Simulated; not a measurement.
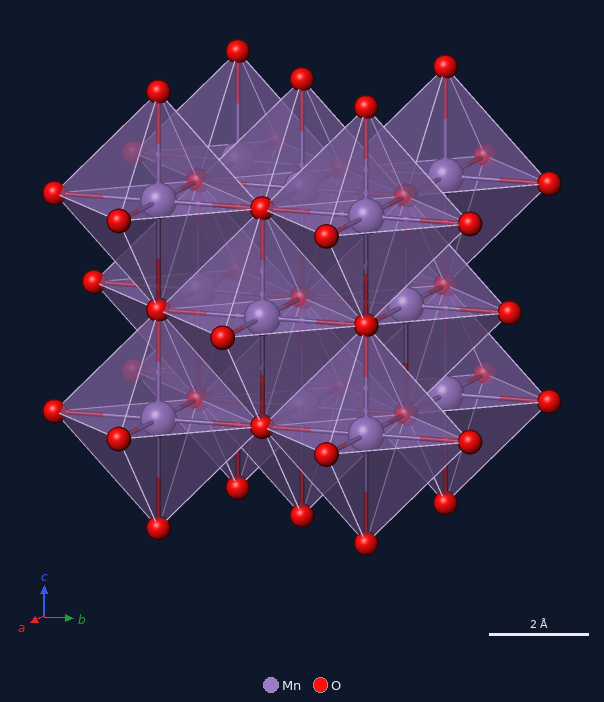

Fig. 1: The structure (polyhedral view of the cell 2 times as large as that of the calculation, set on its symmetry axes, seen slightly off an axis; polyhedra are completed across the faces of the cell).

# MnO: single-point calculation

- system: MnO (Fm-3m, 4 atoms in the cell)
- method: DFT PBE+U, scalar-relativistic, plane waves, PAW, Ueff = 3.9 eV on Mn d, spin-polarised

The structure derives from an entry of the Crystallography Open Database. Figures and captions count atoms from 1; the log counts them from 0 in places.

### Output
```
Mn: projections on atomic orbitals take those of the free atom [Ne] 3s2 3p6 3d5 4s2, of charge +0.00 (hamiltonian.pseudopotentials.projection_atoms); the dataset's partial waves leave at most 9.0e-7 of an orbital's norm unspanned inside its sphere
O: projections on atomic orbitals take those of the free atom [He] 2s2 2p4, of charge +0.00 (hamiltonian.pseudopotentials.projection_atoms); the dataset's partial waves leave at most 1.9e-8 of an orbital's norm unspanned inside its sphere
Engine: dft, x86_64-unknown-linux-gnu
Pseudopotentials: kind: paw
Pseudopotential: Mn, paw, valence charge 15, recommended cutoff 420 eV (normal), Mn.paw
Pseudopotential: O, paw, valence charge 6, recommended cutoff 420 eV (normal), O.paw
Functional definition: PBE
  parameter kappa = 0.804
  parameter beta = 0.06672455060314922
  exchange = pbe_x(kappa = kappa, mu = beta*pi^2/3)
  correlation = pbe_c(beta = beta)
Crystal: 4 atoms, lattice volume = 46.569 Å³
Basis set: ecut = 420 eV, 919 PW (Γ), exchange–correlation on 48×48×64 points (8 copies of the dense FFT grid, shifted against one another)
Bands: 32, of which v1, the nominal top of the filled ones, is band 21 counted from 1 (20 counted from 0)
Symmetry: 16 space group operations
Space group: P4/mmm (ITA 123), of the structure as read, at distance tolerance 3.6e-5 Å
Magnetic group: BNS 123.350 (UNI 1010), of the structure as read, at distance tolerance 3.6e-5 Å
k-points: 12 of 48
Non-local potential: Mn, projectors of the file, l = 0: 3, l = 1: 2, l = 2: 3, l = 3: 1
Non-local potential: O, projectors of the file, l = 0: 2, l = 1: 2, l = 2: 1
PAW form: soft (Blöchl's): semilocal exchange-correlation on the pseudo side does not see the compensation charge
PAW one-centre angular grid: Mn, 590 points (default); XC on 64 Gauss nodes
PAW one-centre angular grid: O, 110 points (default); XC on 64 Gauss nodes
Initial density: superposition of atomic densities (chi_scale 0.1, normalization cell, long waves kept (reshape's long-wave potential 0.00 eV rms))
Starting moments: Σ|m| = 10 μB on 2 of 4 sites
Starting magnetic order: antiferromagnet; a translation exchanges its spin sublattices: spin-degenerate at every k-point
Initial wavefunctions: pseudopotential atomic-orbital guess
Functional: x = pbe(κ = 0.804, μ = 0.2195149727645171), c = pbe(β = 0.06672455060314922)
SCF iter   1: F=—  HF=-8932.732385 eV  |F-HF|=—  |Δ(HF+E_count)|=         —  Δρ=8.54e-2 (↑8.54e-2 ↓8.54e-2)  dr2=1.06e1  dr2_m=8.19e-2  M=0.000 μB ∫|m|=9.456 μB  β_m=1.00  ethr=3.10e-3  ⟨swp⟩=4.3  Hψ=1306  notcnv=0  defer=2
preconditioner: auto → none  [insulator: Δε(μ)=0.725 eV  Ē_g=12.364 eV  σ=0.050 eV  W_gap=1.00  n_scr=14 (ndim 8)  ℏωp=27.7 eV  f_vac=0.000  D(μ)=0.00/eV (n_scr^D=0)  ε∞_Penn≈6.0]
SCF iter   2: F=—  HF=-8931.216620 eV  |F-HF|=—  |Δ(HF+E_count)|=    1.52e0  Δρ=2.56e-2 (↑2.56e-2 ↓2.56e-2)  dr2=9.44e-1  dr2_m=5.96e-2  M=0.000 μB ∫|m|=9.690 μB  β_m=1.00  ethr=3.10e-3  ⟨swp⟩=3.1  Hψ=895  notcnv=0  defer=46
SCF iter   3: F=—  HF=-8931.110691 eV  |F-HF|=—  |Δ(HF+E_count)|=   1.06e-1  Δρ=1.09e-2 (↑1.09e-2 ↓1.09e-2)  dr2=1.38e-1  dr2_m=2.72e-3  M=0.000 μB ∫|m|=9.696 μB  β_m=1.00  ethr=2.25e-3  ⟨swp⟩=2.3  Hψ=630  notcnv=0  defer=48
SCF iter   4: F=—  HF=-8931.172415 eV  |F-HF|=—  |Δ(HF+E_count)|=   6.17e-2  Δρ=6.24e-3 (↑6.24e-3 ↓6.24e-3)  dr2=2.59e-2  dr2_m=1.12e-3  M=0.000 μB ∫|m|=9.700 μB  β_m=0.30  ethr=3.29e-4  ⟨swp⟩=2.2  Hψ=609  notcnv=0  defer=48
Mixer restart at iter 4: flushing history
spin-set hold released at iteration 4 (site moments contracting): the magnetisation degrees of freedom join the quasi-Newton model from the next iteration; the mixer history was flushed
SCF iter   5: F=—  HF=-8931.190687 eV  |F-HF|=—  |Δ(HF+E_count)|=   1.83e-2  Δρ=4.05e-3 (↑4.05e-3 ↓4.05e-3)  dr2=1.14e-2  dr2_m=7.89e-4  M=0.000 μB ∫|m|=9.703 μB  β_m=0.63  ethr=6.16e-5  ⟨swp⟩=2.1  Hψ=430  notcnv=0  defer=48
SCF iter   6: F=—  HF=-8931.217009 eV  |F-HF|=—  |Δ(HF+E_count)|=   2.63e-2  Δρ=3.50e-3 (↑3.50e-3 ↓3.50e-3)  dr2=1.87e-2  dr2_m=7.19e-5  M=0.000 μB ∫|m|=9.703 μB  β_m=0.48  ethr=2.71e-5  ⟨swp⟩=2.0  Hψ=672  notcnv=0  defer=48
SCF iter   7: F=—  HF=-8931.212465 eV  |F-HF|=—  |Δ(HF+E_count)|=   4.54e-3  Δρ=5.97e-4 (↑5.97e-4 ↓5.97e-4)  dr2=1.53e-4  dr2_m=1.14e-4  M=0.000 μB ∫|m|=9.706 μB  β_m=0.60  ethr=2.71e-5  ⟨swp⟩=2.1  Hψ=582  notcnv=0  defer=47
SCF iter   8: F=—  HF=-8931.212477 eV  |F-HF|=—  |Δ(HF+E_count)|=   1.26e-5  Δρ=1.53e-4 (↑1.53e-4 ↓1.53e-4)  dr2=1.86e-6  dr2_m=8.69e-6  M=0.000 μB ∫|m|=9.707 μB  β_m=0.67  ethr=3.63e-7  ⟨swp⟩=2.6  Hψ=663  notcnv=0  defer=47
SCF iter   9: F=—  HF=-8931.212480 eV  |F-HF|=—  |Δ(HF+E_count)|=   3.31e-6  Δρ=6.53e-5 (↑6.53e-5 ↓6.53e-5)  dr2=1.80e-6  dr2_m=1.08e-6  M=0.000 μB ∫|m|=9.707 μB  β_m=0.59  ethr=4.42e-9  ⟨swp⟩=2.0  Hψ=593  notcnv=0  defer=47
SCF iter  10: F=-8931.212480 eV  HF=-8931.212480 eV  |F-HF|=3.37e-8  |Δ(HF+E_count)|=   3.97e-7  Δρ=9.36e-6 (↑9.36e-6 ↓9.36e-6)  dr2=7.65e-9  dr2_m=3.34e-8  M=0.000 μB ∫|m|=9.707 μB  ethr=2.38e-10  ⟨swp⟩=7.8  Hψ=1921  notcnv=0
SCF 1 converged in 10 iterations: F = -8931.212480 eV  dr2 = 7.65e-9
  greatest PAW one-centre occupation: 1.004 electrons in one spin orbital (limit 2), on the Mn atom at site 2 (counted from 0), in its partial waves of l = 1
```

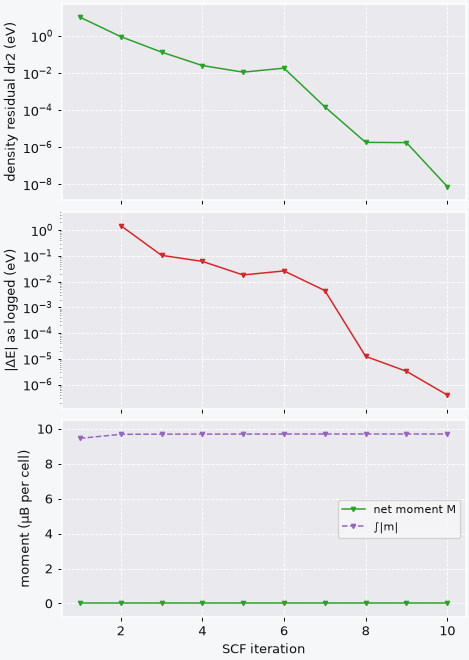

Fig. 2: Convergence of the self-consistent field: density residual dr2, size of the energy change and magnetic moment against the SCF iteration. The residual falls almost steadily, with no more than small rises. The net moment stays at 0.0 μB per cell.

```
SCF converged after 10 iterations
Magnetization: 0.0000 μB (21.0000 up, 21.0000 down)
Absolute magnetization: 9.7069 μB (∫|ρ↑−ρ↓|, with the PAW one-centre terms)
Spin contamination: 4.9836 ħ² per cell (⟨S²⟩ above its minimum at these occupations)
Per-site moments (μB) at R_I (Å): [(4.313683615437457, 0.9349115430187501), (-0.05460328415111995, 0.9349115430187501), (-4.313683615437457, 0.9349115430187501), (0.05460328415111995, 0.9349115430187501)]
Free energy (F): -8931.212480 eV
Harris-Foulkes:  -8931.212480 eV  (|F-HF|=3.37e-8)
Internal energy: -8931.212480 eV  (E = F + TS)
E sigma→0 (E₀):  -8931.212480 eV
Fermi energy:    11.905953 eV
--- Per-component energies (eV) ---
  E_band       = -553.518095
  E_kinetic    = 943.357098
  E_local      = -4591.688948  (includes V_loc(G=0)·N_el)
  E_nonlocal   = 605.934156
  E_hartree    = 1834.661336
  E_xc         = -368.082744
  E_vxc        = -470.058267  (∫ρ·V_xc dr)
  E_hubbard    = 1.004254  (on-site DFT+U / exact-exchange correction)
  E_vhub       = -18.407400  (the Hubbard potential's part of the band-sum identity)
  E_paw        = -2931.901615  (= ΣΔE_a)
  E_vpaw       = -691.981565  (= ΣTr[D̂ρ^β])
  E_aug_tail   = 0.004808  (compensation charges beyond the density's cutoff)
  E_ewald      = -4424.500824
  E_smearing   = -0.000000  (= −TS)
  E_closure    = 0.000000  (closes the sum)
  Σ components = -8931.212480   (vs F -8931.212480, Δ=0.00e0)
--- Forces (eV/Å), atoms counted from 1 ---
  atom   1  Mn     0.00000000     0.00000000    -0.00000000
  atom   2  O      0.00000000     0.00000000     0.00000000
  atom   3  Mn     0.00000000     0.00000000    -0.00000000
  atom   4  O      0.00000000     0.00000000    -0.00000000
  max |Σ_I F_I| component: 2.60e-29 eV/Å
--- Stress (GPa, compression-positive) ---
       -1.673983       0.000000       0.000000
        0.000000      -0.959065       0.000000
        0.000000       0.000000      -0.959065
  P = ⅓ Tr σ = -1.1974 GPa (-11.974 kbar)
--- Band table (eV; the first three rows and the last of 24) ---
  k-point 0 ↑: bands = ["-69.6137", "-64.5627", "-38.3743", "-38.3555", "-38.3555", "-33.4222", "-33.3964", "-33.3964", "-6.9268", "-6.0920", "6.2738", "6.5355", "7.4662", "7.4662", "7.6525", "7.8828", "8.3778", "8.3778", "9.3784", "9.3828", "9.3828", "12.2266", "14.2680", "15.6301", "15.6358", "15.7676", "15.7676", "18.1275", "20.4914", "23.2750", "26.0334", "26.0334"]
  k-point 1 ↑: bands = ["-69.6139", "-64.5624", "-38.3746", "-38.3554", "-38.3554", "-33.4229", "-33.3965", "-33.3965", "-6.6851", "-6.2300", "5.6690", "6.5515", "7.1530", "7.1530", "7.2079", "7.6551", "8.6640", "8.6640", "9.3194", "9.4564", "9.4564", "14.1904", "14.2241", "15.6281", "15.7447", "15.9242", "15.9242", "17.8592", "21.9387", "23.3641", "25.1297", "25.9192"]
  k-point 2 ↑: bands = ["-69.6130", "-64.5617", "-38.3731", "-38.3682", "-38.3542", "-33.4213", "-33.4127", "-33.3947", "-6.6333", "-6.0235", "5.8070", "6.1190", "6.3851", "7.4651", "7.5052", "7.6389", "7.6546", "8.6038", "8.9417", "9.4005", "10.5398", "14.2637", "15.0816", "15.6247", "15.7853", "16.0007", "16.3840", "19.3762", "20.6680", "20.9264", "23.9909", "25.5104"]
  k-point 11 ↓: bands = ["-69.6105", "-64.5589", "-38.3771", "-38.3771", "-38.3703", "-33.4243", "-33.4243", "-33.4183", "-6.1783", "-5.8774", "6.0417", "6.0417", "6.2126", "6.9742", "6.9742", "7.8918", "8.0029", "8.2150", "8.6415", "8.6415", "9.9212", "15.2594", "15.2594", "15.9161", "16.4611", "16.5218", "18.2924", "20.1572", "20.6733", "20.6733", "21.8464", "21.8464"]
Occupation matrices written to [file]
--- Löwdin populations: 4 sites ---
  site symbol       q [e]    m [muB]
     0     Mn     13.7395     4.7601
     1      O      7.1281    -0.0682
     2     Mn     13.7395    -4.7601
     3      O      7.1281     0.0682
  spilling = 0.006308 (of n_electrons = 42.000000)
--- Occupation matrices: 2 shells (run DFT+U table (all-electron-ortho-atomic); ε = 2.62e-3) ---
  Mn0 d_3D: site group Oh (m-3m); on the run's cell D4h (4/mmm)
  Mn0 d_3D up     Tr n = 4.9804  λ = 0.995 0.995 0.996 0.996 0.999  [5× z2 0.20 (T2g 0.60) T2g(0.60)/Eg(0.40)]
  Mn0 d_3D dn     Tr n = 0.2545  λ = 0.027 0.030 0.030 0.082 0.085  [yz 1.00 (T2g 1.00) T2g(1.00)/B1g(1.00) | 2× xz 0.50 (T2g 1.00) T2g(1.00)/Eg(1.00) | 2× z2 0.50 (Eg 1.00) Eg(1.00)/A1g(0.50)]
  Mn2 d_3D: site group Oh (m-3m); on the run's cell D4h (4/mmm)
  Mn2 d_3D up     Tr n = 0.2545  λ = 0.027 0.030 0.030 0.082 0.085  [yz 1.00 (T2g 1.00) T2g(1.00)/B1g(1.00) | 2× xz 0.50 (T2g 1.00) T2g(1.00)/Eg(1.00) | 2× z2 0.50 (Eg 1.00) Eg(1.00)/A1g(0.50)]
  Mn2 d_3D dn     Tr n = 4.9804  λ = 0.995 0.995 0.996 0.996 0.999  [5× z2 0.20 (T2g 0.60) T2g(0.60)/Eg(0.40)]
  Tr n, λ and their labels are of the run-group-symmetrised matrices; stabiliser: 32 of 64 elements of G0×{1,Θ} (closed), max defect 2.4e-15 at τ = 5.6e-4
```

### File populations.tsv
```
# site	symbol	l	j	q_up	q_dn
# orbitals = lowdin
# n_electrons = 42.000000
# spilling = 0.006308
# projection_atom_Mn: [Ne] 3s2 3p6 3d5 4s2
# projection_atom_O: [He] 2s2 2p4
0	Mn	0_3S	-	0.999732	0.999782
0	Mn	0_4S	-	0.269347	0.216220
0	Mn	1_3P	-	2.998923	2.998610
0	Mn	2_3D	-	4.981808	0.275057
1	O	0_2S	-	0.925206	0.937030
1	O	1_2P	-	2.604724	2.661097
2	Mn	0_3S	-	0.999782	0.999732
2	Mn	0_4S	-	0.216220	0.269347
2	Mn	1_3P	-	2.998610	2.998923
2	Mn	2_3D	-	0.275057	4.981808
3	O	0_2S	-	0.937030	0.925206
3	O	1_2P	-	2.661097	2.604724
```

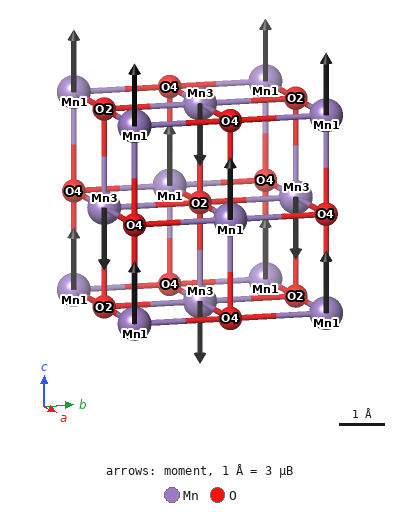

Fig. 3: Magnetic moments of the sites as black arrows (ball-and-stick view of the cell 2 times as large as that of the calculation, set on its symmetry axes, seen slightly off an axis; atoms are numbered from 1 in the order of the input); small moments hardly show. The run is collinear, so the axis drawn is arbitrary. Site moments: Mn1 (4.31 μB); Mn3 (−4.31 μB); O2 (−0.05 μB); O4 (0.05 μB). They are counted near the atoms and needn't add up to the moment of the cell.

The run was set up as follows.

### Input file
```yaml
crystal:
  lattice:
    - [0.0, 2.2664522255, -2.2664522255]
    - [0.0, 2.2664522255, 2.2664522255]
    - [4.532904451, 0.0, 0.0]
  atoms:
    - { symbol: Mn, position: [0.0, 0.0, 0.0], spin: 5.0 }
    - { symbol: O, position: [0.0, 1.0, 0.5] }
    - { symbol: Mn, position: [0.5, 0.5, 0.5], spin: -5.0 }
    - { symbol: O, position: [0.5, 1.5, 1.0] }
basis:
  ecutwfc: 420
  ecutrho_ratio: 4
kpoints:
  mp_grid: { grid: [4, 4, 3] }
hamiltonian:
  xc: pbe
  hubbard: { sites: [{ species: Mn, l: d, u_eff: 3.9 }] }
scf:
  occupations: { method: gaussian, width: 0.05 }
output:
  forces: true
  stress: true
  eigenvalues: true
  populations: true
  hubbard: { sites: [{ species: Mn, l: d }] }
magnetization:
  spin_polarized: true
```

Launch command:
```bash
dft run input.yaml --threads 2 --pin off --max-ram 5120MiB --backend cpu --events-out ev --progress --plain --runs-dir out
```

### Results in brief

| quantity | value |
| --- | --- |
| outcome | converged |
| space group (tolerance 0.01 Å) | Fm-3m (225) |
| electrons treated | 42 |
| free energy | −8931.2125 eV |
| Fermi energy | 11.906 eV |
| gap on the k-point mesh | 0.64 eV |
| net moment of the cell | 0.00 μB |
| integrated absolute moment | 9.71 μB |
| pressure | −1.20 GPa |
| largest force (length of the vector) | under 0.001 eV/Å |
| hardware | 2 threads of Intel Xeon @ 2.90GHz (Ice Lake), 128 GiB of memory available, shared host |
| wall time | 2.9 s (CPU time 5 s) |
| peak memory | 0.41 GiB |
